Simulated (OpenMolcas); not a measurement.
## Run report: Ce³⁺, multiconfigurational calculation

System: Ce³⁺, among 6 point charges of −0.5 e at 3.09 Å, tetragonal octahedron (D4h), axial distortion 1.08, whose field is part of the energies.
Method: state-averaged CASSCF, active space 1 electron in the shell 4f, basis ANO-RCC-VDZP, DKH2 scalar Hamiltonian, spin-orbit coupling by RASSI with atomic mean-field integrals (OpenMolcas).

### Input file
```
&GATEWAY
Coord
1

Ce 0.0 0.0 0.0
Basis=ANO-RCC-VDZP
Group=XYZ
NoMove
AngMom=0.0 0.0 0.0
AMFI
XField
3 Angstrom 0
3.090000 0.000000 0.000000 -0.500000
0.000000 3.090000 0.000000 -0.500000
0.000000 0.000000 3.337200 -0.500000
&SEWARD
&RASSCF
FileOrb=start.orb
Symmetry=2
Spin=2
nActEl=1 0 0
Inactive=15 12
Ras2=0 7
CIRoot=7 7 1
SDav=7
CIMx=300
Iter=120 100
PrWF=0.3
OrbListing=Nothing
MaxOrb=0
>>> COPY $Project.JobIph JOB001
&RASSI
NrOfJobIphs=1 7
1 2 3 4 5 6 7
IphNames
JOB001
EJob
SpinOrbit
DIPRint=1.0
SOCoupling=1000.0
Subsets=2
Property=9
'ANGMOM' 1 'ANGMOM' 2 'ANGMOM' 3 'MLTPL  1' 1 'MLTPL  1' 2 'MLTPL  1' 3
'AMFI' 1 'AMFI' 2 'AMFI' 3
SOProperty=3
'ANGMOM' 1 'ANGMOM' 2 'ANGMOM' 3
```

The file start.orb holds starting orbitals from an earlier step. A driver script formed the levels outside the program, from RASSI's spin-orbit matrix and the active-space energies, averaged over the components of each term or state.

Launched with:
```bash
OMP_NUM_THREADS=1 MOLCAS_MEM=2252 MOLCAS_PROJECT=a pymolcas a.inp > a.log  # once for each step of the input, in one work folder
```

### Output (extracts)
```
--- SEWARD ---
Basis set label: CE.ANO-RCC...7S6P4D2F1G.

      Electronic valence basis set:
      ------------------
      Associated Effective Charge  58.000000 au
      Associated Actual Charge     58.000000 au
      Nuclear Model: Point charge

      Shell  nPrim  nBasis  Cartesian Spherical Contaminant
         s      25       7        X
         p      22       6        X
         d      15       4                 X
         f      11       2                 X
         g       4       1                 X
                  Relativistic Douglas-Kroll-Hess integrals:
                    - DKH order of Hamiltonian: 2
                    - DKH order of Properties : 0
                  Atomic mean-field integrals
--- RASSCF ---
Wave function specifications:
      -----------------------------

      Number of closed shell electrons          54
      Number of electrons in active shells       1
      Max number of holes in RAS1 space          0
      Max nr of electrons in RAS3 space          0
      Number of inactive orbitals               27
      Number of active orbitals                  7
      Number of secondary orbitals              34
      Spin quantum number                      0.5
      State symmetry                             2
Orbital specifications:
      -----------------------

      Symmetry species                           1   2
                                                ag  au
      Frozen orbitals                            0   0
      Inactive orbitals                         15  12
      Active orbitals                            0   7
      RAS1 orbitals                              0   0
      RAS2 orbitals                              0   7
      RAS3 orbitals                              0   0
      Secondary orbitals                        21  13
      Deleted orbitals                           0   0
      Number of basis functions                 36  32
      Number of CSFs                             7
      Number of root(s) required                 7
      Iter CI   SX   CI       RASSCF       Energy    max ROT     max BLB   max BLB  Level Ln srch  Step   QN
          iter iter root      energy       change     param      element    value   shift minimum  type update
 Nr of preliminary CI iterations:   1
      Total energies have been shifted. Add                -8000.00 au
        1   1    5    0  -853.53086989    0.00E+00  -6.98E-02   11  21 2  9.64E-02*  0.35   0.00    SX    NO
        2   1    5    0  -853.55100181   -2.01E-02* -1.20E-02   10  23 1  2.82E-02*  0.46   0.00    SX    NO
        3   1    5    0  -853.55208936   -1.09E-03* -2.19E-03   11  21 2  8.13E-03*  0.44   0.00    SX    NO
        4   1    4    0  -853.55217072   -8.14E-05* -7.45E-04   11  21 2  2.34E-03*  0.45   0.00    SX    NO
        5   1    4    0  -853.55217864   -7.92E-06* -3.70E-04   11  21 2  8.92E-04*  0.45   1.38    QN   YES
        6   1    4    0  -853.55217964   -1.00E-06*  2.08E-05   12  25 2  4.42E-05   0.45   0.98    QN   YES
        7   1    3    0  -853.55217965   -4.82E-09   7.55E-06   11  13 2 -1.76E-05   0.45   1.24    QN   YES
      Convergence after  7 iterations
        8   1    3    0  -853.55217965   -8.13E-10   7.55E-06   11  13 2 -6.55E-06   0.45   1.24    QN   YES
      Natural orbitals and occupation numbers for root  1
      sym 2:   0.000000   1.000000  -0.000000   0.000000  -0.000000   0.000000   0.000000
      Natural orbitals and occupation numbers for root  2
      sym 2:  -0.000000   0.000000   0.000000   0.000000   1.000000  -0.000000   0.000000
      Natural orbitals and occupation numbers for root  3
      sym 2:   0.000000  -0.000000   1.000000   0.000000   0.000000   0.000000   0.000000
::    RASSCF root number  1 Total energy:  -8853.55249784
::    RASSCF root number  2 Total energy:  -8853.55234760
::    RASSCF root number  3 Total energy:  -8853.55234760
::    RASSCF root number  4 Total energy:  -8853.55223593
::    RASSCF root number  5 Total energy:  -8853.55222388
::    RASSCF root number  6 Total energy:  -8853.55180235
::    RASSCF root number  7 Total energy:  -8853.55180235
--- RASSI ---
SPIN-FREE ENERGIES:
  (Shifted by EMIN (a.u.) =      -8853.5524978367)

 SF State       Relative EMIN(au)   Rel lowest level(eV)    D:o, cm**(-1)      L_eff

     1             0.0000000000        0.0000000000              0.0000         3.0
     2             0.0001502331        0.0040880519             32.9724         3.0
     3             0.0001502331        0.0040880519             32.9724         3.0
     4             0.0002619095        0.0071269196             57.4825         3.0
     5             0.0002739540        0.0074546668             60.1259         3.0
     6             0.0006954893        0.0189252281            152.6423         3.0
     7             0.0006954893        0.0189252281            152.6423         3.0
     Dipole printing threshold changed to   1.00000000E+00
Eigenvalues of complex Hamiltonian:
   -----------------------------------
  (Shifted by EMIN (a.u.) =      -8853.5524978367)

 SO State       Relative EMIN(au)   Rel lowest level(eV)    D:o, cm**(-1)     J-value

     1            -0.0061945511        0.0000000000              0.0000         2.1
     2            -0.0061945511        0.0000000000              0.0000         2.1
     3            -0.0061039952        0.0024641528             19.8747         2.5
     4            -0.0061039952        0.0024641528             19.8747         2.5
     5            -0.0057179902        0.0129678848            104.5930         1.2
     6            -0.0057179902        0.0129678848            104.5930         1.2
     7             0.0048175150        0.2996535847           2416.8692         3.0
     8             0.0048175150        0.2996535847           2416.8692         3.0
     9             0.0049531677        0.3033448838           2446.6415         3.4
    10             0.0049531677        0.3033448838           2446.6415         3.4
    11             0.0050497346        0.3059726030           2467.8355         2.9
    12             0.0050497346        0.3059726030           2467.8355         2.9
    13             0.0054234275        0.3161413041           2549.8516         1.6
    14             0.0054234275        0.3161413041           2549.8516         1.6
Weights of the five most important spin-orbit-free states for each spin-orbit state.

 SO State  Total energy (au)           Spin-free states, spin, and weights
 -------------------------------------------------------------------------------------------------------
    1        -0.006195       1 0.5  0.4238    5 0.5  0.2607    2 0.5  0.1550    3 0.5  0.1550    7 0.5  0.0027
    2        -0.006195       1 0.5  0.4238    5 0.5  0.2607    2 0.5  0.1550    3 0.5  0.1550    7 0.5  0.0027
    3        -0.006104       4 0.5  0.4251    3 0.5  0.2700    2 0.5  0.2700    6 0.5  0.0174    7 0.5  0.0174
    4        -0.006104       4 0.5  0.4251    3 0.5  0.2700    2 0.5  0.2700    6 0.5  0.0174    7 0.5  0.0174
    5        -0.005718       7 0.5  0.4002    6 0.5  0.4002    5 0.5  0.1709    1 0.5  0.0157    2 0.5  0.0065
    6        -0.005718       7 0.5  0.4002    6 0.5  0.4002    5 0.5  0.1709    1 0.5  0.0157    2 0.5  0.0065
    7         0.004818       1 0.5  0.4962    3 0.5  0.2408    2 0.5  0.2408    5 0.5  0.0172    6 0.5  0.0025
    8         0.004818       1 0.5  0.4962    3 0.5  0.2408    2 0.5  0.2408    5 0.5  0.0172    6 0.5  0.0025
    9         0.004953       4 0.5  0.5546    2 0.5  0.2224    3 0.5  0.2224    7 0.5  0.0003    6 0.5  0.0003
   10         0.004953       4 0.5  0.5546    2 0.5  0.2224    3 0.5  0.2224    7 0.5  0.0003    6 0.5  0.0003
   11         0.005050       5 0.5  0.5512    3 0.5  0.0977    2 0.5  0.0977    6 0.5  0.0946    7 0.5  0.0946
   12         0.005050       5 0.5  0.5512    3 0.5  0.0977    2 0.5  0.0977    6 0.5  0.0946    7 0.5  0.0946
```

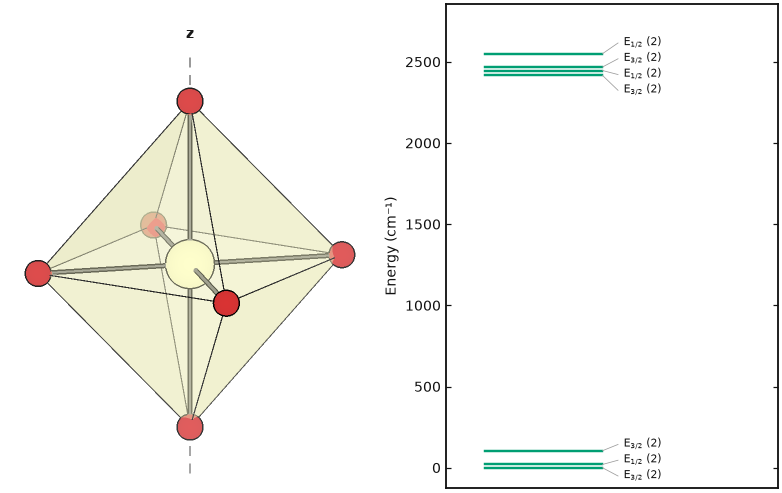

Ce³⁺ (4f) among 6 point charges of −0.5 e at 3.09 Å, arranged as: tetragonal octahedron (D4h), axial distortion 1.08, with its levels. Labels give the representation in O, Td, D4 or D3 as the site allows (double group for half-integer spin) where it could be assigned and, in brackets, the degeneracy; spin-free states, where drawn, share the zero of the spin-orbit levels. The ground level is E₃/₂, a Kramers doublet, 100 % from states of spin multiplicity 2, effective J = 2.50, with |mJ| = 3/2 the largest share (94 %). Its principal g values are 0.86, 0.86 and 2.18, easy-axis. The next level lies at 20 cm⁻¹ (E₁/₂). The lowest J multiplet spreads over 105 cm⁻¹.

### Results in brief

```
                                 quantity                                                                 value
                                  outcome                                                             converged
      energy of the lowest spin-free term                                                   −8853.55250 hartree
    energy of the lowest spin-orbit level                                                   −8853.55869 hartree
largest spread among components of a term                                                              0.0 cm⁻¹
                                 hardware  1 thread of Arm Neoverse V1, 24 GiB of memory available, shared host
                                wall time                                                                 2.1 s
```

### Notes

Limits: point charges have no covalency.
